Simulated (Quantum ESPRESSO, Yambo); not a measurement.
# Excitons of CdSe (Cadmoselite) on ever denser meshes, part 3 of 3

Aim: follow the lowest exciton of CdSe (Cadmoselite) as the mesh is refined.

Quantum ESPRESSO 7.5 and Yambo 5.3.0; PBE and many-body steps on it, plane waves. Known limits of the many-body steps: not at the basis limit; mesh may overstate the screening; no spin-orbit coupling in some runs; coarse k mesh; bindings not settled in the k mesh.

So far. Step 8 (Empty states on the mesh, 3×3×4 mesh, 140 bands): On this mesh the gap is 0.588 eV. Step 10 (k mesh (3×3×4)): The lowest state lies at 1.083 eV, 0.086 eV under the direct gap.

The database entry behind the starting cell differs from later determinations by our own check (inner coordinate of an old entry), so it need not match the best structure at ambient conditions.

## 11. Empty states on the mesh, 6×6×4 mesh, 140 bands

This step: Quantum ESPRESSO 7.5; DFT, PBE with spin-orbit coupling, plane waves, norm-conserving pseudopotentials.

Input file pw.in:

```
&control
  calculation = 'nscf'
  prefix = 'x'
  outdir = 'o'
  pseudo_dir = 'pseudo'
/
&system
  ibrav = 0
  nat = 4
  ntyp = 2
  ecutwfc = 104.0
  nbnd = 140
  force_symmorphic = .true.
  noncolin = .true.
  lspinorb = .true.
/
&electrons
  conv_thr = 1e-9
  electron_maxstep = 80
  diago_full_acc = .true.
  diago_thr_init = 5e-6
/
ATOMIC_SPECIES
  Cd 112.41 Cd.upf
  Se 78.971 Se.upf
CELL_PARAMETERS angstrom
  4.3000000000 -0.0000000000 0.0000000000
  -2.1500000000 3.7239092363 0.0000000000
  0.0000000000 0.0000000000 7.0200000000
ATOMIC_POSITIONS crystal
  Cd 0.3333333333 0.6666666667 0.0000000000
  Cd 0.6666666667 0.3333333333 0.5000000000
  Se 0.3333333333 0.6666666667 0.3850000000
  Se 0.6666666667 0.3333333333 0.8850000000
K_POINTS automatic
  6 6 4 0 0 0
```

On the command line:

```
> OMP_NUM_THREADS=1 mpirun -n 16 pw.x -nk 4 -in pw.in > pw.out
```

Log:

```text
[banner, memory and clock lines left out]
Program PWSCF v.7.5 starts

     Atomic positions and unit cell read from directory:
     o/x.save/

     Message from routine setup:
     using ibrav=0 with symmetry is DISCOURAGED, use correct ibrav instead

     bravais-lattice index     =            0
     lattice parameter (alat)  =       8.1258  a.u.
     unit-cell volume          =     758.5798 (a.u.)^3
     number of atoms/cell      =            4
     number of atomic types    =            2
     number of electrons       =        88.00
[...]
k = 0.0000 0.0000-0.3063 ( 13604 PWs)   bands (ev):

  -198.8304-198.8304-198.8304-198.8304-142.3032-142.3032-142.3032-142.3032
  -136.4350-136.4350-136.4349-136.4349-136.4282-136.4282-136.4282-136.4282
[...]
0.7575   0.7575   0.7575   0.7575   5.5323   5.5323   5.5323   5.5323
     [... 6 further rows ...]
    23.3840  23.3840  23.3840  23.3840  28.5382  28.5382  28.5382  28.5382
    28.9926  28.9926  28.9926  28.9926

          k = 0.0000 0.1925 0.0000 ( 13569 PWs)   bands (ev):

     [... further k-points ...]

     highest occupied, lowest unoccupied level (ev):     8.2179    8.8060

     XML data file, pseudopotentials, collected wavefunctions
```

It took 53 s on 16 MPI ranks of Arm Neoverse V2, shared host; peak memory 2.2 GiB; 14 min of CPU time.

This step gave:

```yaml
gap: 0.5880 eV
k_of_the_valence_top: 0, 0, 0
k_of_the_conduction_bottom: 0, 0, 0
least_direct_gap: 0.5880 eV
k_points_computed: 24
lowest_point_of_the_top_converged_band_above_the_valence_top: 18.11 eV
```

On this mesh the gap is 0.588 eV.

## 12. Conversion and set-up

This step: Yambo 5.3.0; conversion and set-up on PBE with spin-orbit coupling, plane waves, norm-conserving pseudopotentials.

On the command line:

```
> (cd o/x.save; p2y > p2y.log; mv SAVE ../..); yambo > setup.log
```

Log:

```text
 Yambo, version 5.3.0

 [02] CORE Variables Setup
 =========================

  [02.01] Unit cells
  ==================

  Cell kind             :  HCP
  Atoms in the cell     :  Cd  Se
  number of Cd atoms    :  2
  number of Se atoms    :  2

  List of atomic masses
  Mass of Cd    :  112.4100
  Mass of Se    :  78.97100

  List of atomic coordinates    : [cc]
  Cd1       : -0.40629E-09   4.6914       0.0000      order 1
  Cd2       :  4.062911  2.345723  6.632939  order 2
  Se1       : -0.40629E-09   4.6914       5.1074      order 3
[...]
Q [ 1]         [rlu]:  0.000000  0.000000  0.000000
 Q [ 2]         [rlu]:  0.000000  0.000000  0.250000
 Q [ 3]         [rlu]:  0.000000  0.000000 -0.500000
[...]
Q [ 8]         [rlu]: -0.12136E-16  0.33333      0.25000
 Q [ 9]         [rlu]: -0.12136E-16  0.33333     -0.50000
 Q [10]         [rlu]:  0.18203E-16 -0.50000       0.0000
     [... 12 further rows ...]
 Q [23]         [rlu]:  0.12136E-16 -0.33333      0.25000
 Q [24]         [rlu]: -0.166667 -0.333333  0.250000

  [03.01] X indexes
  =================

   [03.01.01] Sigma indexes
   ========================

 [06] Game Over & Game summary
```

## 13. k mesh (6×6×4)

This step: Bethe-Salpeter equation on PBE with a scissors shift with spin-orbit coupling, plane waves, norm-conserving pseudopotentials.

Input file bse7.in:

```
optics
bss
bse
em1s
dipoles
rim_cut
RandQpts= 1000000
RandGvec= 1 RL
Chimod= "HARTREE"
BSKmod= "SEX"
BSEmod= "resonant"
BSSmod= "d"
BSENGexx= 20 Ry
BSENGBlk= 4 Ry
% BSEQptR
 1 | 1 |
%
% BSEBands
 81 | 91 |
%
% BEnRange
 0 | 3 | eV
%
% BDmRange
 0.1 | 0.1 | eV
%
BEnSteps= 61
% BLongDir
 1 | 0 | 0 |
%
% BndsRnXs
 53 | 140 |
%
NGsBlkXs= 4 Ry
% LongDrXs
 1 | 1 | 1 |
%
% KfnQP_E
 0.581 | 1.0 | 1.0 |
%
WRbsWF
FFTGvecs= 47 Ry
```

On the command line:

```
> OMP_NUM_THREADS=2 mpirun -n 8 yambo -F bse7.in -J bse7 -C bse7 > bse7.log
```

Log:

```text
 Yambo, version 5.3.0

 [02] CORE Variables Setup
 =========================

  [... cell, symmetries and grids as in the set-up ...]

  [02.05] Energies & Occupations
  ==============================

  [X] === General ===
  [X] Electronic Temperature                        :  0.000000  0.000000 [eV K]
  [X] Bosonic    Temperature                        :  0.000000  0.000000 [eV K]
  [X] Finite Temperature mode                       : no
  [X] El. density                                   :  0.78285E+24 [cm-3]
  [X] Fermi Level                                   :  8.217937 [eV]

  [X] === Gaps and Widths ===
  [X] Conduction Band Min                           :  0.588032 [eV]
  [X] Valence Band Max                              :  0.000000 [eV]
  [X] Filled Bands                                  :   88
  [X] Empty Bands                                   :   89  140
  [X] Direct Gap                                    :  0.588032 [eV]
  [X] Direct Gap localized at k                     :  1
  [X] Indirect Gap                                  :  0.588032 [eV]
  [X] Indirect Gap between kpts                     :  1  1
  [X] Last valence band width                       :  1.800891 [eV]
  [X] 1st conduction band width                     :  3.687994 [eV]

 [03] Transferred momenta grid and indexing
 ==========================================

 [BZ sampling] Q-grid is User defined and/or read from the database

 IBZ Q-points                                      :  24
 BZ  Q-points                                      :  144

 K/Q-points units:
 rlu = crystal or reduced units; cc = cartesian coordinates; iku = interal k-units

 Q [ 1]         [rlu]:  0.000000  0.000000  0.000000
 Q [ 2]         [rlu]:  0.000000  0.000000  0.250000
[...]
X band range                                     :   53  140
  X e/h energy range                               : -1.000000 -1.000000 [eV]
  X Time ordering                                  : T
  X Hxc Kernel                                     : HARTREE
  X Drude frequency                                :  0.000000  0.000000
  X poles                                          :  100.0000 [o/o]
  RL vectors in the sum                            :   4079
  [r,Vnl] included                                 : yes
  Field direction                                  :  0.577350E-5  0.577350E-5  0.577350E-5
  BZ energy Double Grid                            : no
  BZ energy DbGd points                            : 0
  BZ Q point size factor                           : -1.000000
  X Optical Averaged directions                    : none

 [08] Bethe Salpeter Equation driver
 ===================================

  [08.01] Bethe Salpeter Equation @q1
  ===================================

   [08.01.01] Transition pre-analysis @q1
   ======================================

   [08.01.02] Transition Groups build-up @q1
   =========================================

   [BSK] Transition groups (total):   96
   [BSK] Size (resonant):   3456
   [BSK]         (total):   3456
   [BSK] N. of matrices :  1

   [08.01.03] Loading Dipoles @q1
   ==============================

   [08.01.04] Independent Particles properties @q1
   ===============================================

   ==========================================================

   [BSE] Exchange components :  1141
   [BSE] Correlation components :   111   513

    [08.01.05.01] Screened interaction header I/O
    =============================================

    [08.01.05.02] Main kernel loop
    ==============================

    [08.01.05.03] Wave-Function Phases
    ==================================

    [BSE] WF phases found       :  50.75758 [o/o]

   [08.01.06] BSE solver(s) @q1
   ============================

   [SLK-Digonalization]  Pools        :  2
   [SLK-Digonalization]  BLACS grid   :  2  2

   [08.01.07] Diago Solver @q1
   ===========================

 [11] Game Over & Game summary
```

Numbers from this step:

| Item | Value |
| --- | --- |
| transitions in the window | 3456 |
| direct gap of the transition levels | 1.169 eV |
| lowest state | 1.056 eV |
| first strong exciton (over a fiftieth of the strongest listed) | 1.057 eV |
| binding of the lowest state below the direct gap | 0.1134 eV |
| Coulomb term of one mesh cell | 0.1346 eV |

The binding is 0.84 times the screened Coulomb term of one mesh cell (0.13 eV), so it is not shown settled.

The lowest state lies at 1.056 eV, 0.113 eV under the direct gap.

The window of bands is narrower than in the first exciton run, so this row is not like for like with it.

The program warns that the window of bands cuts a degenerate level, which breaks the symmetry of states and spectrum.

## 14. Empty states on the mesh, 9×9×6 mesh, 140 bands

This step: Quantum ESPRESSO 7.5; DFT, PBE with spin-orbit coupling, plane waves, norm-conserving pseudopotentials.

pw.in, as its differences from that of step 11:

```diff
@@ -35,2 +35,2 @@
 K_POINTS automatic
-  6 6 4 0 0 0
+  9 9 6 0 0 0
```

On the command line:

```
> OMP_NUM_THREADS=1 mpirun -n 16 pw.x -nk 4 -in pw.in > pw.out
```

Log:

```text
[banner, memory and clock lines left out]
Program PWSCF v.7.5 starts

     Atomic positions and unit cell read from directory:
     o/x.save/

     Message from routine setup:
     using ibrav=0 with symmetry is DISCOURAGED, use correct ibrav instead

     bravais-lattice index     =            0
     lattice parameter (alat)  =       8.1258  a.u.
     unit-cell volume          =     758.5798 (a.u.)^3
     number of atoms/cell      =            4
     number of atomic types    =            2
     number of electrons       =        88.00
[...]
k = 0.0000 0.0000 0.2042 ( 13597 PWs)   bands (ev):

  -198.8304-198.8304-198.8304-198.8304-142.3032-142.3032-142.3032-142.3032
  -136.4350-136.4350-136.4349-136.4349-136.4282-136.4282-136.4282-136.4282
[...]
0.7806   0.7806   0.8516   0.8516   4.7108   4.7108   6.4488   6.4488
     [... 6 further rows ...]
    24.5022  24.5022  24.7903  24.7903  26.7824  26.7824  27.1499  27.1499
    27.2522  27.2522  29.7524  29.7524

          k = 0.0000 0.0000-0.3063 ( 13604 PWs)   bands (ev):

     [... further k-points ...]

     highest occupied, lowest unoccupied level (ev):     8.2179    8.8060

     XML data file, pseudopotentials, collected wavefunctions
```

Elapsed: 2.2 min, on 16 MPI ranks; peak memory 2.2 GiB; 34 min of CPU time.

Numbers from this step:

| Item | Value |
| --- | --- |
| gap | 0.5880 eV |
| k of the valence top | 0, 0, 0 |
| k of the conduction bottom | 0, 0, 0 |
| least direct gap | 0.5880 eV |
| k points computed | 62 |
| lowest point of the top converged band, above the valence top | 18.11 eV |

On this mesh the gap is 0.588 eV.

## 15. Conversion and set-up

This step: Yambo 5.3.0; conversion and set-up on PBE with spin-orbit coupling, plane waves, norm-conserving pseudopotentials.

On the command line:

```
> (cd o/x.save; p2y > p2y.log; mv SAVE ../..); yambo > setup.log
```

Log:

```text
 Yambo, version 5.3.0

 [02] CORE Variables Setup
 =========================

  [02.01] Unit cells
  ==================

  Cell kind             :  HCP
  Atoms in the cell     :  Cd  Se
  number of Cd atoms    :  2
  number of Se atoms    :  2

  List of atomic masses
  Mass of Cd    :  112.4100
  Mass of Se    :  78.97100

  List of atomic coordinates    : [cc]
  Cd1       : -0.40629E-09   4.6914       0.0000      order 1
  Cd2       :  4.062911  2.345723  6.632939  order 2
  Se1       : -0.40629E-09   4.6914       5.1074      order 3
[...]
Q [ 1]         [rlu]:  0.000000  0.000000  0.000000
 Q [ 2]         [rlu]:  0.000000  0.000000  0.166667
 Q [ 3]         [rlu]:  0.000000  0.000000  0.333333
[...]
Q [ 8]         [rlu]: -0.40452E-17  0.11111     -0.50000
 Q [ 9]         [rlu]: -0.80903E-17  0.22222       0.0000
 Q [10]         [rlu]: -0.80903E-17  0.22222      0.16667
     [... 38 further rows ...]
 Q [49]         [rlu]:  0.40452E-17 -0.11111      0.16667
 Q [50]         [rlu]:  0.40452E-17 -0.11111      0.33333

 Remaining 12 points informations can be written running with -fatlog

  [03.01] X indexes
  =================

   [03.01.01] Sigma indexes
   ========================

 [06] Game Over & Game summary
```

## 16. k mesh (9×9×6)

This step: Bethe-Salpeter equation on PBE with a scissors shift with spin-orbit coupling, plane waves, norm-conserving pseudopotentials.

bse9.in, as its differences from bse7.in of step 13:

```diff
@@ -18,3 +18,3 @@
 % BSEBands
- 81 | 91 |
+ 85 | 91 |
 %
```

On the command line:

```
> OMP_NUM_THREADS=2 mpirun -n 8 yambo -F bse9.in -J bse9 -C bse9 > bse9.log
```

Log:

```text
 Yambo, version 5.3.0

 [02] CORE Variables Setup
 =========================

  [... cell, symmetries and grids as in the set-up ...]

  [02.05] Energies & Occupations
  ==============================

  [X] === General ===
  [X] Electronic Temperature                        :  0.000000  0.000000 [eV K]
  [X] Bosonic    Temperature                        :  0.000000  0.000000 [eV K]
  [X] Finite Temperature mode                       : no
  [X] El. density                                   :  0.78285E+24 [cm-3]
[...]
==========================================================

   [BSE] Exchange components :  1141
   [BSE] Correlation components :   111   573

    [08.01.05.01] Screened interaction header I/O
    =============================================

    [08.01.05.02] Main kernel loop
    ==============================

    [08.01.05.03] Wave-Function Phases
    ==================================

    [BSE] WF phases found       :  66.58986 [o/o]

   [08.01.06] BSE solver(s) @q1
   ============================

   [SLK-Digonalization]  Pools        :  2
   [SLK-Digonalization]  BLACS grid   :  2  2

   [08.01.07] Diago Solver @q1
   ===========================

 [11] Game Over & Game summary
```

Numbers from this step:

```yaml
transitions_in_the_window: 5832
direct_gap_of_the_transition_levels: 1.169 eV
lowest_state: 1.057 eV
first_strong_exciton_over_a_fiftieth_of_the_strongest_listed: 1.058 eV
binding_of_the_lowest_state_below_the_direct_gap: 0.1117 eV
coulomb_term_of_one_mesh_cell: 0.1314 eV
```

The binding is 0.85 times the screened Coulomb term of one mesh cell (0.13 eV), so it is not shown settled.

The lowest state lies at 1.057 eV, 0.112 eV under the direct gap.

The ε₂ has structure finer than the step of the table below, so its rows give means over 0.25 eV, whole bins alone (the curve runs from 0 to 3 eV). Peaks (eV: height): BSE 1.050: 5.93, 1.950: 3.30, 2.400: 3.53; no electron-hole interaction 1.150: 4.97, 2.100: 2.47, 2.550: 2.90.

Field along x; broadening 0.1 eV; transition window only. Limits: finite bands, cutoff and mesh; exciton not shown settled in the k mesh. The ε₂ by photon energy; means over each step:

| photon energy (eV) | BSE | no electron-hole interaction |
| --- | --- | --- |
| 0.25 | 0.142 | 0.0995 |
| 0.50 | 0.257 | 0.163 |
| 0.75 | 0.742 | 0.361 |
| 1.00 | 3.90 | 1.80 |
| 1.25 | 1.87 | 3.17 |
| 1.50 | 0.853 | 0.737 |
| 1.75 | 2.12 | 1.08 |
| 2.00 | 2.78 | 1.97 |
| 2.25 | 2.70 | 1.83 |
| 2.50 | 2.97 | 2.37 |
| 2.75 | 2.11 | 2.16 |

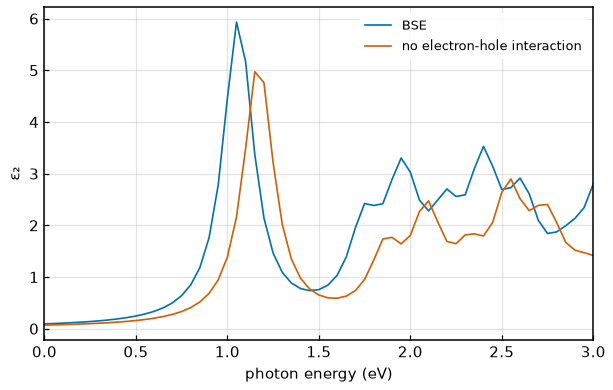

ε₂ against photon energy.

The window of bands is narrower than in the first exciton run, so this row is not like for like with it.

The program warns that the window of bands cuts a degenerate level, which breaks the symmetry of states and spectrum.

## 17. Spectrum in a wider window

Input file bse10.in:

```
optics
bss
bse
em1s
dipoles
rim_cut
RandQpts= 1000000
RandGvec= 1 RL
Chimod= "HARTREE"
BSKmod= "SEX"
BSEmod= "resonant"
BSSmod= "h"
BSENGexx= 20 Ry
BSENGBlk= 4 Ry
% BSEQptR
 1 | 1 |
%
% BSEBands
 85 | 99 |
%
% BEnRange
 0 | 6 | eV
%
% BDmRange
 0.1 | 0.1 | eV
%
BEnSteps= 121
% BLongDir
 1 | 0 | 0 |
%
% BndsRnXs
 53 | 140 |
%
NGsBlkXs= 4 Ry
% LongDrXs
 1 | 1 | 1 |
%
% KfnQP_E
 0.581 | 1.0 | 1.0 |
%
BSHayTrs= -0.02
FFTGvecs= 47 Ry
```

On the command line:

```
> OMP_NUM_THREADS=2 mpirun -n 8 yambo -F bse10.in -J bse10,bse9_W -C bse10 > bse10.log
```

Log:

```text
 Yambo, version 5.3.0

 [02] CORE Variables Setup
 =========================

  [... cell, symmetries and grids as in the set-up ...]

  [02.05] Energies & Occupations
  ==============================

  [X] === General ===
  [X] Electronic Temperature                        :  0.000000  0.000000 [eV K]
  [X] Bosonic    Temperature                        :  0.000000  0.000000 [eV K]
  [X] Finite Temperature mode                       : no
  [X] El. density                                   :  0.78285E+24 [cm-3]
[...]
============================

   [08.01.07] Haydock Solver in the optics basis @q1 using the hermitian scheme
   ============================================================================

   Accuracy (requested)      : -0.020000 [o/o]

   [WARNING] [EPS_extend] Possible inaccuracy in the EPS prolungation

   [WARNING] [EPS_extend] Possible inaccuracy in the EPS prolungation

   [WARNING] [EPS_extend] Possible inaccuracy in the EPS prolungation

[...]
[WARNING] [EPS_extend] Possible inaccuracy in the EPS prolungation

   [WARNING] [EPS_extend] Possible inaccuracy in the EPS prolungation
   Iterations                :  106

 [11] Game Over & Game summary
```

This step gave:

- transitions in the window: 21384
- direct gap of the transition levels: 1.169 eV

The ε₂ has structure finer than the step of the table below, so its rows give means over 0.5 eV, whole bins alone (the curve runs from 0 to 6 eV). Peaks (eV: height): BSE 1.05: 6.02, 1.95: 3.44, 2.40: 3.75, 3.15: 5.51, 3.90: 6.32; no electron-hole interaction 1.15: 4.98, 2.10: 2.49, 2.55: 2.92, 3.30: 3.79, 4.40: 5.53, 4.95: 5.90.

Field along x; broadening 0.1 eV; transition window only. Limits: finite bands, cutoff and mesh; exciton not shown settled in the k mesh. ε₂ against photon energy; means over each step:

| photon energy (eV) | BSE | no electron-hole interaction |
| --- | --- | --- |
| 0.5 | 0.304 | 0.184 |
| 1.0 | 2.92 | 2.12 |
| 1.5 | 1.19 | 1.05 |
| 2.0 | 2.77 | 1.82 |
| 2.5 | 2.96 | 2.25 |
| 3.0 | 3.55 | 1.88 |
| 3.5 | 3.43 | 3.13 |
| 4.0 | 5.89 | 3.44 |
| 4.5 | 4.17 | 5.01 |
| 5.0 | 2.81 | 5.20 |
| 5.5 | 1.32 | 2.72 |

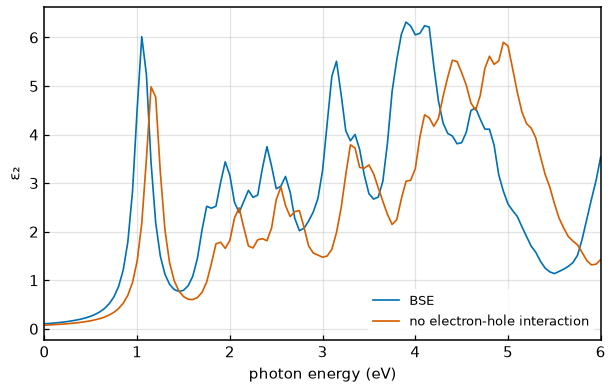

ε₂ against photon energy.

The program warns that the window of bands cuts a degenerate level, which breaks the symmetry of states and spectrum.

## 18. The runs together

| run | mesh | transitions | broadening (eV) | direct gap (eV) | lowest state (eV) | binding (eV) | mesh cell's term (eV) | tallest peak (eV) | height |
| --- | --- | --- | --- | --- | --- | --- | --- | --- | --- |
| excitons | 3×3×2 | 864 | 0.1 | 1.169 | 1.095 | 0.074 | 0.063 | 1.10 | 144 |
| k mesh (3×3×4) | 3×3×4 | 1728 | 0.1 | 1.169 | 1.083 | 0.086 | 0.085 | 1.10 | 80.0 |
| k mesh (6×6×4) | 6×6×4 | 3456 | 0.1 | 1.169 | 1.056 | 0.113 | 0.135 | 1.05 | 19.1 |
| k mesh (9×9×6) | 9×9×6 | 5832 | 0.1 | 1.169 | 1.057 | 0.112 | 0.131 | 1.05 | 5.93 |
| spectrum in a wider window | 9×9×6 | 21384 | 0.1 | 1.169 | - | - | - | 3.90 | 6.32 |

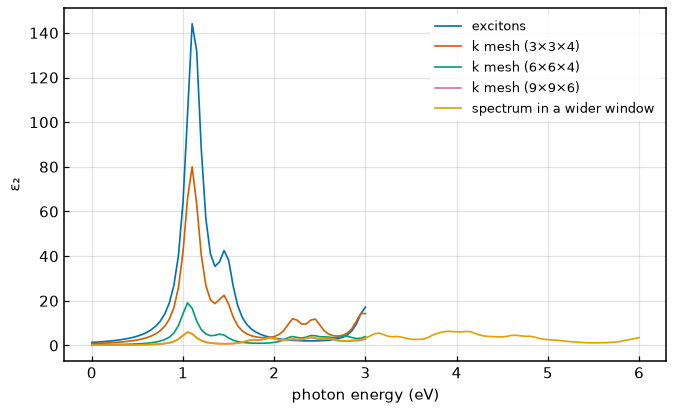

The spectra of the runs.

## 19. Outcome

| Property | Result |
| --- | --- |
| excitons | lowest state 1.095 eV (not settled in the k mesh) |
| k mesh (3×3×4) | lowest state 1.083 eV (not settled in the k mesh) |
| k mesh (6×6×4) | lowest state 1.056 eV (not settled in the k mesh) |
| k mesh (9×9×6) | lowest state 1.057 eV (not settled in the k mesh) |
| spectrum in a wider window | tallest peak 3.9 eV |

What this shows: On the 3×3×2 mesh the lowest exciton lies at 1.095 eV, 0.074 eV below the direct gap; one cell of the mesh carries a screened Coulomb term of 0.06 eV by a cubic estimate, rough for this lattice, so this binding is not shown settled. That state is dark or weak; the first strong one lies at 1.100 eV. Bindings below are those of the lowest state. k mesh (3×3×4), against «excitons (3×3×2)»: the lowest state moves by −0.012 eV. k mesh (6×6×4), against «k mesh (3×3×4)»: the lowest state moves by −0.027 eV (keys changed: BSEBands, the mesh and the band window). k mesh (9×9×6), against «k mesh (6×6×4)»: the lowest state stays within 0.01 eV (keys changed: BSEBands, the mesh and the band window). Spectrum in a wider window, against «k mesh (9×9×6)»: the tallest peak goes from 1.05 eV to 3.90 eV (keys changed: BSEBands, BSSmod, BSHayTrs, BEnSteps, BEnRange and the band window). Lines within a few meV of each other can be one level split by numerical noise, or distinct levels. Screening is static and electronic alone, and only transitions inside the band window count. The 3×3×2 mesh is coarse for this cell, which bears on the long-range parts of exchange and screening. The RPA ε∞ on this mesh reaches over 25; with a narrow direct gap a coarse mesh can overstate it, and the correction is then too small.

[Paths, hosts, dates, memory and timing lines, banners, echoed tables and standing remarks are left out of the program output.]

[Logs are printed without paths, hosts, clocks, repeated set-up lines and the standing remarks that a program may print on its own settings, such as how far it seeks lower states.]

[Runs of the session that timed out or met a known fault of the program may be left out.]

[Hosts, paths, dates, database ids (printed as entryN), source tags and the programs' standing remarks are cut or masked in the printed files.]
